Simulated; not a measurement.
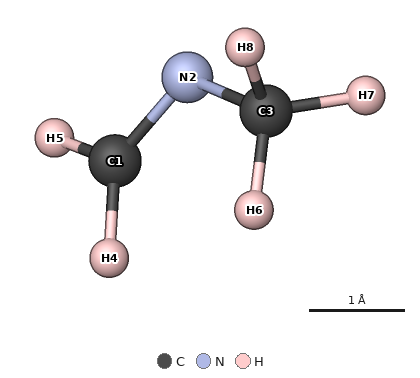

**Figure 1.** The structure (ball-and-stick view, seen at a tilt; atoms are numbered from 1 in the order of the input).

# Run report: C2H5N, single-point calculation

C2H5N, computed with RKS wB97M-V/def2-TZVPP.

The geometry comes from this level: PBE0-D4/def2-TZVP.

The input
```yaml
crystal:
  periodic: [false, false, false]
  atoms:
    - {symbol: C, position_ang: [-0.708364, 0.749556, -0.790149]}
    - {symbol: N, position_ang: [0.446338, 0.309800, -0.559807]}
    - {symbol: C, position_ang: [0.622081, -0.565574, 0.568544]}
    - {symbol: H, position_ang: [-1.583579, 0.497745, -0.173459]}
    - {symbol: H, position_ang: [-0.868300, 1.414255, -1.638583]}
    - {symbol: H, position_ang: [-0.306073, -0.761179, 1.125461]}
    - {symbol: H, position_ang: [1.037495, -1.515405, 0.221455]}
    - {symbol: H, position_ang: [1.360401, -0.129198, 1.246540]}
basis:
  gaussian: {orbitals: def2-TZVPP}
hamiltonian: {xc: {name: wB97M-V}}
```

Hardware: 2 threads of Arm Neoverse V2, 95 GiB of memory available, shared host.

Launched with:
```bash
dft run in.yaml --threads 2 --pin off --events-out ev --progress --plain --max-ram 4352MiB
```

Log
```
Functional definition: wB97M-V
  name "wB97M-V"
  cite "Mardirossian & Head-Gordon, J. Chem. Phys. 144, 214110 (2016) doi:10.1063/1.4952647"
  cite "Becke, J. Chem. Phys. 107, 8554 (1997) doi:10.1063/1.475007"
  cite "Vydrov & Van Voorhis, J. Chem. Phys. 133, 244103 (2010) doi:10.1063/1.3521275"
  # Of w^i u^j: cxij and so on, Table III.
  parameter omega = 0.3/bohr
  parameter cx = 0.15
  parameter cx01 = 1.007
  parameter cx10 = 0.259
  parameter css00 = 0.443
  parameter css04 = -1.437
  parameter css10 = -4.535
  parameter css20 = -3.390
  parameter css43 = 4.278
  parameter cos00 = 1.000
  parameter cos10 = 1.358
  parameter cos20 = 2.924
  parameter cos21 = -8.812
  parameter cos60 = -1.390
  parameter cos61 = 9.142
  parameter b = 6.0
  parameter c = 0.01
  gx(w, u) = 1 - cx + cx01*u + cx10*w
  gss(w, u) = css00 + css04*u^4 + css10*w + css20*w^2 + css43*w^4*u^3
  gos(w, u) = cos00 + cos10*w + (cos20 + cos21*u)*w^2 + (cos60 + cos61*u)*w^6
  exchange = spin_sum(e_x_unif_sr(omega)*gx(b97_w, b97_u_x)) + cx*exact_x_sr(omega) + exact_x_lr(omega)
  correlation = spin_sum(e_c_pw_mod_same_spin*gss(b97_w, b97_u_same))
      + integral(e_c_pw_mod_opposite_spin*gos(b97_w_opposite, b97_u_opposite)) + vv10(b, c)
810 factors; their error is unknown
213 factors; integrals over basis functions are off by at most 1.2e-5 eV
mean field evaluation 1: about -3640.9385 eV, gradient 3.9e1 eV
mean field evaluation 2: about -3641.6458 eV, gradient 3.6e1 eV
mean field evaluation 4: about -3644.2524 eV, gradient 1.6e0 eV
mean field evaluation 8: about -3644.2679 eV, gradient 7.1e-2 eV
mean field evaluation 16: about -3644.2551 eV, gradient 3.0e-5 eV
mean field -3644.25513101 eV, -133.9239058998 hartree, gradient 3.0e-5 eV, S^2 0.000000; 0 other end points of the search recorded, 0 dependent functions left out
reference -3644.25517124 eV, -133.9239073782 hartree; 12, 12 occupied and 151, 151 virtual orbitals, 810 factors
Total energy: -3644.25517124 eV, -133.9239073782 hartree
```

Results in brief

```csv
quantity,value
outcome,converged
total energy,−3644.2552 eV
SCF solution under orbital rotations,stable
wall time,4.7 s (CPU time 9 s)
peak memory,0.32 GiB
```
